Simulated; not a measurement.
# NaH2− (singlet): B3LYP, BHLYP over a scan of the distance Na1–H2, aug-cc-pVTZ, part 2 of 2

Gaussian basis; aug-cc-pVTZ, all electrons in the functionals.

## 14. BHLYP, 1.900 Å

The input, in.yaml:

```yaml
crystal:
  periodic: [false, false, false]
  atoms:
    - {symbol: Na, position_ang: [0.000000, 0.000000, -0.055253]}
    - {symbol: H, position_ang: [0.000000, 0.000000, -1.955253]}
    - {symbol: H, position_ang: [0.000000, 0.000000, 2.010507]}
basis:
  gaussian: {orbitals: aug-cc-pVTZ}
total_charge: -1
hamiltonian: {xc: {name: BHLYP}}
```

Command:

```bash
$ dft run in.yaml --threads 1 --pin off --events-out ev --progress --plain --max-ram 2393MiB
```

Log:

```text
Functional definition: BHLYP
  name "BHLYP"
  cite "Becke, J. Chem. Phys. 98, 1372 (1993) doi:10.1063/1.464304"
  cite "Becke, Phys. Rev. A 38, 3098 (1988) doi:10.1103/PhysRevA.38.3098"
  cite "Lee, Yang & Parr, Phys. Rev. B 37, 785 (1988) doi:10.1103/PhysRevB.37.785"
  parameter a = 0.5
  exchange = (1 - a)*b88_x + a*exact_x
  correlation = lyp_c
475 factors; their error is unknown
mean field evaluation 1: about -4447.0910 eV, gradient 6.1e0 eV
mean field evaluation 2: about -4447.3007 eV, gradient 1.6e0 eV
mean field evaluation 4: about -4447.3168 eV, gradient 1.7e-1 eV
mean field evaluation 8: about -4447.4000 eV, gradient 1.1e-2 eV
mean field -4447.39995941 eV, -163.4389339525 hartree, gradient 4.8e-5 eV, S^2 0.000000; 0 other end points of the search recorded, 0 dependent functions left out
reference -4447.40010075 eV, -163.4389391465 hartree; 7, 7 occupied and 89, 89 virtual orbitals, 475 factors
Total energy: -4447.40010075 eV, -163.4389391465 hartree
```

Wall time 1.5 s (1 thread of Intel Xeon Platinum 8259CL at 2.50GHz, shared host).

## 15. BHLYP, 2.066 Å

The input, in.yaml:

```yaml
crystal:
  periodic: [false, false, false]
  atoms:
    - {symbol: Na, position_ang: [0.000000, 0.000000, 0.000000]}
    - {symbol: H, position_ang: [0.000000, 0.000000, -2.065760]}
    - {symbol: H, position_ang: [0.000000, 0.000000, 2.065760]}
basis:
  gaussian: {orbitals: aug-cc-pVTZ}
total_charge: -1
hamiltonian: {xc: {name: BHLYP}}
```

The command is unchanged.

Log:

```text
Functional definition: BHLYP
  name "BHLYP"
  cite "Becke, J. Chem. Phys. 98, 1372 (1993) doi:10.1063/1.464304"
  cite "Becke, Phys. Rev. A 38, 3098 (1988) doi:10.1103/PhysRevA.38.3098"
  cite "Lee, Yang & Parr, Phys. Rev. B 37, 785 (1988) doi:10.1103/PhysRevB.37.785"
  parameter a = 0.5
  exchange = (1 - a)*b88_x + a*exact_x
  correlation = lyp_c
475 factors; their error is unknown
mean field evaluation 1: about -4447.1319 eV, gradient 6.1e0 eV
mean field evaluation 2: about -4447.3404 eV, gradient 1.6e0 eV
mean field evaluation 4: about -4447.3569 eV, gradient 1.7e-1 eV
mean field evaluation 8: about -4447.4398 eV, gradient 9.8e-3 eV
mean field -4447.43981278 eV, -163.4403985369 hartree, gradient 2.6e-5 eV, S^2 0.000000; 0 other end points of the search recorded, 0 dependent functions left out
reference -4447.43995495 eV, -163.4404037615 hartree; 7, 7 occupied and 89, 89 virtual orbitals, 475 factors
Total energy: -4447.43995495 eV, -163.4404037615 hartree
```

Wall time 1.6 s (1 thread of Intel Xeon Platinum 8259CL at 2.50GHz, shared host).

## 16. BHLYP, 2.269 Å

The input, in.yaml:

```yaml
crystal:
  periodic: [false, false, false]
  atoms:
    - {symbol: Na, position_ang: [0.000000, 0.000000, 0.067747]}
    - {symbol: H, position_ang: [0.000000, 0.000000, -2.201253]}
    - {symbol: H, position_ang: [0.000000, 0.000000, 2.133507]}
basis:
  gaussian: {orbitals: aug-cc-pVTZ}
total_charge: -1
hamiltonian: {xc: {name: BHLYP}}
```

Same command.

Log:

```text
Functional definition: BHLYP
  name "BHLYP"
  cite "Becke, J. Chem. Phys. 98, 1372 (1993) doi:10.1063/1.464304"
  cite "Becke, Phys. Rev. A 38, 3098 (1988) doi:10.1103/PhysRevA.38.3098"
  cite "Lee, Yang & Parr, Phys. Rev. B 37, 785 (1988) doi:10.1103/PhysRevB.37.785"
  parameter a = 0.5
  exchange = (1 - a)*b88_x + a*exact_x
  correlation = lyp_c
475 factors; their error is unknown
mean field evaluation 1: about -4447.0718 eV, gradient 6.0e0 eV
mean field evaluation 2: about -4447.2848 eV, gradient 1.7e0 eV
mean field evaluation 4: about -4447.3029 eV, gradient 1.7e-1 eV
mean field evaluation 8: about -4447.3858 eV, gradient 1.1e-2 eV
mean field -4447.38575705 eV, -163.4384120251 hartree, gradient 4.2e-5 eV, S^2 0.000000; 0 other end points of the search recorded, 0 dependent functions left out
reference -4447.38589933 eV, -163.4384172539 hartree; 7, 7 occupied and 89, 89 virtual orbitals, 475 factors
Total energy: -4447.38589933 eV, -163.4384172539 hartree
```

Wall time 1.9 s (1 thread of Intel Xeon Platinum 8259CL at 2.50GHz, shared host).

From 2.066 Å: +0.054 eV.

## 17. BHLYP, 2.503 Å

The input, in.yaml:

```yaml
crystal:
  periodic: [false, false, false]
  atoms:
    - {symbol: Na, position_ang: [0.000000, 0.000000, 0.145747]}
    - {symbol: H, position_ang: [0.000000, 0.000000, -2.357253]}
    - {symbol: H, position_ang: [0.000000, 0.000000, 2.211507]}
basis:
  gaussian: {orbitals: aug-cc-pVTZ}
total_charge: -1
hamiltonian: {xc: {name: BHLYP}}
```

The command is unchanged.

Log:

```text
Functional definition: BHLYP
  name "BHLYP"
  cite "Becke, J. Chem. Phys. 98, 1372 (1993) doi:10.1063/1.464304"
  cite "Becke, Phys. Rev. A 38, 3098 (1988) doi:10.1103/PhysRevA.38.3098"
  cite "Lee, Yang & Parr, Phys. Rev. B 37, 785 (1988) doi:10.1103/PhysRevB.37.785"
  parameter a = 0.5
  exchange = (1 - a)*b88_x + a*exact_x
  correlation = lyp_c
475 factors; their error is unknown
mean field evaluation 1: about -4446.9228 eV, gradient 6.1e0 eV
mean field evaluation 2: about -4447.1498 eV, gradient 1.8e0 eV
mean field evaluation 4: about -4447.1720 eV, gradient 3.1e-2 eV
mean field evaluation 8: about -4447.2543 eV, gradient 1.7e-4 eV
mean field -4447.25432618 eV, -163.4335820299 hartree, gradient 2.6e-5 eV, S^2 0.000000; 0 other end points of the search recorded, 0 dependent functions left out
reference -4447.25446759 eV, -163.4335872266 hartree; 7, 7 occupied and 89, 89 virtual orbitals, 475 factors
Total energy: -4447.25446759 eV, -163.4335872266 hartree
```

Wall time 1.5 s (1 thread of Intel Xeon Platinum 8259CL at 2.50GHz, shared host).

From 2.066 Å: +0.185 eV.

## 18. BHLYP, 2.894 Å

The input, in.yaml:

```yaml
crystal:
  periodic: [false, false, false]
  atoms:
    - {symbol: Na, position_ang: [0.000000, 0.000000, 0.276080]}
    - {symbol: H, position_ang: [0.000000, 0.000000, -2.617920]}
    - {symbol: H, position_ang: [0.000000, 0.000000, 2.341840]}
basis:
  gaussian: {orbitals: aug-cc-pVTZ}
total_charge: -1
hamiltonian: {xc: {name: BHLYP}}
```

The command is unchanged.

Log:

```text
Functional definition: BHLYP
  name "BHLYP"
  cite "Becke, J. Chem. Phys. 98, 1372 (1993) doi:10.1063/1.464304"
  cite "Becke, Phys. Rev. A 38, 3098 (1988) doi:10.1103/PhysRevA.38.3098"
  cite "Lee, Yang & Parr, Phys. Rev. B 37, 785 (1988) doi:10.1103/PhysRevB.37.785"
  parameter a = 0.5
  exchange = (1 - a)*b88_x + a*exact_x
  correlation = lyp_c
475 factors; their error is unknown
mean field evaluation 1: about -4446.5972 eV, gradient 6.5e0 eV
mean field evaluation 2: about -4446.8665 eV, gradient 2.2e0 eV
mean field evaluation 4: about -4446.9023 eV, gradient 5.2e-2 eV
mean field evaluation 8: about -4446.9845 eV, gradient 2.2e-4 eV
mean field -4446.98445061 eV, -163.4236642856 hartree, gradient 1.4e-5 eV, S^2 0.000000; 0 other end points of the search recorded, 0 dependent functions left out
reference -4446.98459199 eV, -163.4236694814 hartree; 7, 7 occupied and 89, 89 virtual orbitals, 475 factors
Total energy: -4446.98459199 eV, -163.4236694814 hartree
```

It took 1.4 s on 1 thread of Intel Xeon Platinum 8259CL at 2.50GHz, shared host.

From 2.066 Å: +0.455 eV.

## 19. BHLYP, 3.271 Å

The input, in.yaml:

```yaml
crystal:
  periodic: [false, false, false]
  atoms:
    - {symbol: Na, position_ang: [0.000000, 0.000000, 0.401747]}
    - {symbol: H, position_ang: [0.000000, 0.000000, -2.869253]}
    - {symbol: H, position_ang: [0.000000, 0.000000, 2.467507]}
basis:
  gaussian: {orbitals: aug-cc-pVTZ}
total_charge: -1
hamiltonian: {xc: {name: BHLYP}}
```

Launched as before.

Log:

```text
Functional definition: BHLYP
  name "BHLYP"
  cite "Becke, J. Chem. Phys. 98, 1372 (1993) doi:10.1063/1.464304"
  cite "Becke, Phys. Rev. A 38, 3098 (1988) doi:10.1103/PhysRevA.38.3098"
  cite "Lee, Yang & Parr, Phys. Rev. B 37, 785 (1988) doi:10.1103/PhysRevB.37.785"
  parameter a = 0.5
  exchange = (1 - a)*b88_x + a*exact_x
  correlation = lyp_c
475 factors; their error is unknown
mean field evaluation 1: about -4446.2669 eV, gradient 7.0e0 eV
mean field evaluation 2: about -4446.5909 eV, gradient 2.8e0 eV
mean field evaluation 4: about -4446.6514 eV, gradient 7.0e-2 eV
mean field evaluation 8: about -4446.7336 eV, gradient 3.5e-4 eV
mean field -4446.73357041 eV, -163.4144446083 hartree, gradient 4.5e-5 eV, S^2 0.000000; 0 other end points of the search recorded, 0 dependent functions left out
reference -4446.73371670 eV, -163.4144499843 hartree; 7, 7 occupied and 89, 89 virtual orbitals, 475 factors
Total energy: -4446.73371670 eV, -163.4144499843 hartree
```

Run time: 1.4 s. Hardware: 1 thread of Intel Xeon Platinum 8259CL at 2.50GHz, shared host.

From 2.066 Å: +0.706 eV.

## 20. BHLYP, 3.849 Å

The input, in.yaml:

```yaml
crystal:
  periodic: [false, false, false]
  atoms:
    - {symbol: Na, position_ang: [0.000000, 0.000000, 0.594413]}
    - {symbol: H, position_ang: [0.000000, 0.000000, -3.254587]}
    - {symbol: H, position_ang: [0.000000, 0.000000, 2.660173]}
basis:
  gaussian: {orbitals: aug-cc-pVTZ}
total_charge: -1
magnetization: {spin_polarized: true, initial_magnetization: 0}
hamiltonian: {xc: {name: BHLYP}}
```

The command is unchanged.

Log:

```text
Functional definition: BHLYP
  name "BHLYP"
  cite "Becke, J. Chem. Phys. 98, 1372 (1993) doi:10.1063/1.464304"
  cite "Becke, Phys. Rev. A 38, 3098 (1988) doi:10.1103/PhysRevA.38.3098"
  cite "Lee, Yang & Parr, Phys. Rev. B 37, 785 (1988) doi:10.1103/PhysRevB.37.785"
  parameter a = 0.5
  exchange = (1 - a)*b88_x + a*exact_x
  correlation = lyp_c
475 factors; their error is unknown
mean field evaluation 1: about -4445.8125 eV, gradient 5.5e0 eV
mean field evaluation 2: about -4446.2111 eV, gradient 2.7e0 eV
mean field evaluation 4: about -4446.3335 eV, gradient 6.8e-2 eV
mean field evaluation 8: about -4446.4158 eV, gradient 2.6e-3 eV
mean field evaluation 16: about -4446.2486 eV, gradient 1.0e0 eV
mean field -4446.41575392 eV, -163.4027650677 hartree, gradient 2.3e-5 eV, S^2 0.000000; 1 other end points of the search recorded, 0 dependent functions left out
reference -4446.41590747 eV, -163.4027707105 hartree; 7, 7 occupied and 89, 89 virtual orbitals, 475 factors
Total energy: -4446.41590747 eV, -163.4027707105 hartree
```

Run time: 5.5 s. Hardware: 1 thread of Intel Xeon Platinum 8259CL at 2.50GHz, shared host.

From the report: ⟨S²⟩ of the determinant 0.000 (pure singlet: 0.00).

From 2.066 Å: +1.024 eV.

## 21. BHLYP, 4.589 Å

The input, in.yaml:

```yaml
crystal:
  periodic: [false, false, false]
  atoms:
    - {symbol: Na, position_ang: [0.000000, 0.000000, 0.841080]}
    - {symbol: H, position_ang: [0.000000, 0.000000, -3.747920]}
    - {symbol: H, position_ang: [0.000000, 0.000000, 2.906840]}
basis:
  gaussian: {orbitals: aug-cc-pVTZ}
total_charge: -1
magnetization: {spin_polarized: true, initial_magnetization: 0}
hamiltonian: {xc: {name: BHLYP}}
```

Launched as before.

Log:

```text
Functional definition: BHLYP
  name "BHLYP"
  cite "Becke, J. Chem. Phys. 98, 1372 (1993) doi:10.1063/1.464304"
  cite "Becke, Phys. Rev. A 38, 3098 (1988) doi:10.1103/PhysRevA.38.3098"
  cite "Lee, Yang & Parr, Phys. Rev. B 37, 785 (1988) doi:10.1103/PhysRevB.37.785"
  parameter a = 0.5
  exchange = (1 - a)*b88_x + a*exact_x
  correlation = lyp_c
475 factors; their error is unknown
mean field evaluation 1: about -4445.3874 eV, gradient 5.9e0 eV
mean field evaluation 2: about -4445.7912 eV, gradient 3.6e0 eV
mean field evaluation 4: about -4446.0413 eV, gradient 1.0e-1 eV
mean field evaluation 8: about -4446.1237 eV, gradient 1.3e-3 eV
mean field evaluation 16: about -4446.1237 eV, gradient 2.9e-5 eV
mean field -4446.12368944 eV, -163.3920318962 hartree, gradient 1.1e-5 eV, S^2 0.000000; 1 other end points of the search recorded, 0 dependent functions left out
reference -4446.12384865 eV, -163.3920377471 hartree; 7, 7 occupied and 89, 89 virtual orbitals, 475 factors
Total energy: -4446.12384865 eV, -163.3920377471 hartree
```

Wall time 5.5 s (1 thread of Intel Xeon Platinum 8259CL at 2.50GHz, shared host).

From the report: ⟨S²⟩ of the determinant 0.000 (pure singlet: 0.00).

From 2.066 Å: +1.316 eV.

## 22. BHLYP, 5.476 Å

The input, in.yaml:

```yaml
crystal:
  periodic: [false, false, false]
  atoms:
    - {symbol: Na, position_ang: [0.000000, 0.000000, -1.136747]}
    - {symbol: H, position_ang: [0.000000, 0.000000, 4.339253]}
    - {symbol: H, position_ang: [0.000000, 0.000000, -3.202507]}
basis:
  gaussian: {orbitals: aug-cc-pVTZ}
total_charge: -1
magnetization: {spin_polarized: true, initial_magnetization: 0}
hamiltonian: {xc: {name: BHLYP}}
```

Same command.

Log:

```text
Functional definition: BHLYP
  name "BHLYP"
  cite "Becke, J. Chem. Phys. 98, 1372 (1993) doi:10.1063/1.464304"
  cite "Becke, Phys. Rev. A 38, 3098 (1988) doi:10.1103/PhysRevA.38.3098"
  cite "Lee, Yang & Parr, Phys. Rev. B 37, 785 (1988) doi:10.1103/PhysRevB.37.785"
  parameter a = 0.5
  exchange = (1 - a)*b88_x + a*exact_x
  correlation = lyp_c
475 factors; their error is unknown
mean field evaluation 1: about -4445.0845 eV, gradient 6.1e0 eV
mean field evaluation 2: about -4445.0876 eV, gradient 5.5e0 eV
mean field evaluation 4: about -4445.8107 eV, gradient 1.9e-1 eV
mean field evaluation 8: about -4445.8940 eV, gradient 4.0e-3 eV
mean field evaluation 16: about -4445.8848 eV, gradient 5.1e-1 eV
mean field evaluation 32: about -4445.8959 eV, gradient 1.7e-5 eV
mean field -4445.89589167 eV, -163.3836604823 hartree, gradient 4.0e-6 eV, S^2 0.096294; 3 other end points of the search recorded, 0 dependent functions left out
reference -4445.89606400 eV, -163.3836668154 hartree; 7, 7 occupied and 89, 89 virtual orbitals, 475 factors
Total energy: -4445.89606400 eV, -163.3836668154 hartree
```

It took 8 s on 1 thread of Intel Xeon Platinum 8259CL at 2.50GHz, shared host.

From the report: ⟨S²⟩ of the determinant 0.096 (pure singlet: 0.00).

From 2.066 Å: +1.544 eV.

## 23. BHLYP, 7.162 Å

The input, in.yaml:

```yaml
crystal:
  periodic: [false, false, false]
  atoms:
    - {symbol: Na, position_ang: [0.000000, 0.000000, 1.698747]}
    - {symbol: H, position_ang: [0.000000, 0.000000, -5.463253]}
    - {symbol: H, position_ang: [0.000000, 0.000000, 3.764507]}
basis:
  gaussian: {orbitals: aug-cc-pVTZ}
total_charge: -1
magnetization: {spin_polarized: true, initial_magnetization: 0}
hamiltonian: {xc: {name: BHLYP}}
```

The command is unchanged.

Log:

```text
Functional definition: BHLYP
  name "BHLYP"
  cite "Becke, J. Chem. Phys. 98, 1372 (1993) doi:10.1063/1.464304"
  cite "Becke, Phys. Rev. A 38, 3098 (1988) doi:10.1103/PhysRevA.38.3098"
  cite "Lee, Yang & Parr, Phys. Rev. B 37, 785 (1988) doi:10.1103/PhysRevB.37.785"
  parameter a = 0.5
  exchange = (1 - a)*b88_x + a*exact_x
  correlation = lyp_c
475 factors; their error is unknown
mean field evaluation 1: about -4444.8184 eV, gradient 6.2e0 eV
mean field evaluation 2: about -4430.9026 eV, gradient 9.0e0 eV
mean field evaluation 4: about -4445.3270 eV, gradient 3.0e0 eV
mean field evaluation 8: about -4445.5722 eV, gradient 8.0e-2 eV
mean field evaluation 16: about -4445.6553 eV, gradient 8.6e-5 eV
mean field evaluation 32: about -4443.9442 eV, gradient 4.3e0 eV
mean field -4445.69199965 eV, -163.3761675888 hartree, gradient 1.8e-5 eV, S^2 0.327353; 5 other end points of the search recorded, 0 dependent functions left out
reference -4445.69217712 eV, -163.3761741108 hartree; 7, 7 occupied and 89, 89 virtual orbitals, 475 factors
Total energy: -4445.69217712 eV, -163.3761741108 hartree
```

It took 8 s on 1 thread of Intel Xeon Platinum 8259CL at 2.50GHz, shared host.

From the report: ⟨S²⟩ of the determinant 0.327 (pure singlet: 0.00).

From 2.066 Å: +1.748 eV.

## 24. The comparison

The yardstick is full CI for this spin, exact in this basis with these frozen cores. It comes from earlier runs at the same points. Energies in eV, counted from 2.066 Å; blanks weren't run or aren't comparable.

```csv
level,1.636 Å,1.900 Å,2.066 Å,2.269 Å,2.503 Å,2.894 Å,3.271 Å,3.849 Å,4.589 Å,5.476 Å,7.162 Å
FCI,0.500,0.068,0.000,0.025,0.128,0.361,0.586,0.882,1.165,1.397,1.651
B3LYP,0.416,0.042,0.000,0.048,0.171,0.424,0.659,0.957,1.228,1.428,1.565
BHLYP,0.418,0.040,0.000,0.054,0.185,0.455,0.706,1.024,1.316,1.544,1.748
```

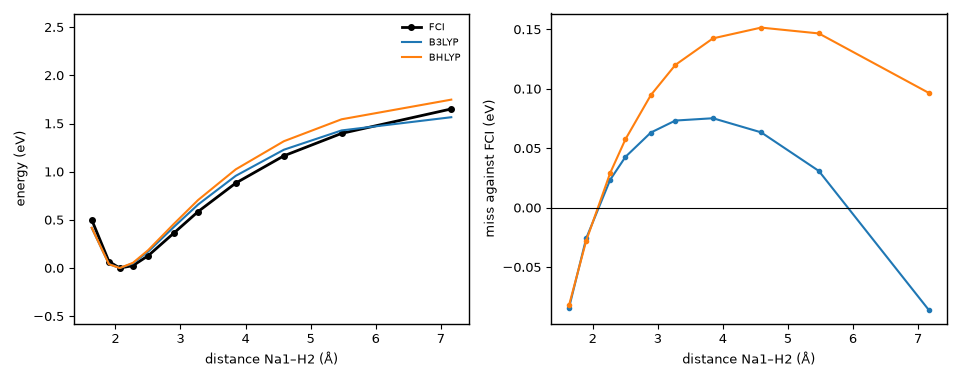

Left: the curves (the axis may cut off levels that run far away). Right: misses against FCI, in the same colours.

Largest miss and mean time a point (FCI took 70 s a point; shared hosts):

```csv
level,largest miss (eV),where,time a point
B3LYP,-0.086,7.162 Å,4.3 s
BHLYP,+0.152,4.589 Å,3.5 s
```

## 25. Outcome

What follows sums up all 2 parts.

| quantity | value |
| --- | --- |
| span of the FCI curve | 1.651 eV |
| largest miss, B3LYP | -0.086 eV (7.162 Å) |
| largest miss, BHLYP | +0.152 eV (4.589 Å) |

In words: Of the functionals, B3LYP keep the smallest largest miss at the points compared (at most 0.086 eV) and BHLYP strays most (0.152 eV, at 4.589 Å). B3LYP, BHLYP clearly break the spin symmetry at some points (⟨S²⟩ up to 0.33 above the pure value), so energy there is bought with a mixed spin. Functionals and the yardstick converge differently with the basis, so part of each miss in aug-cc-pVTZ is the basis.
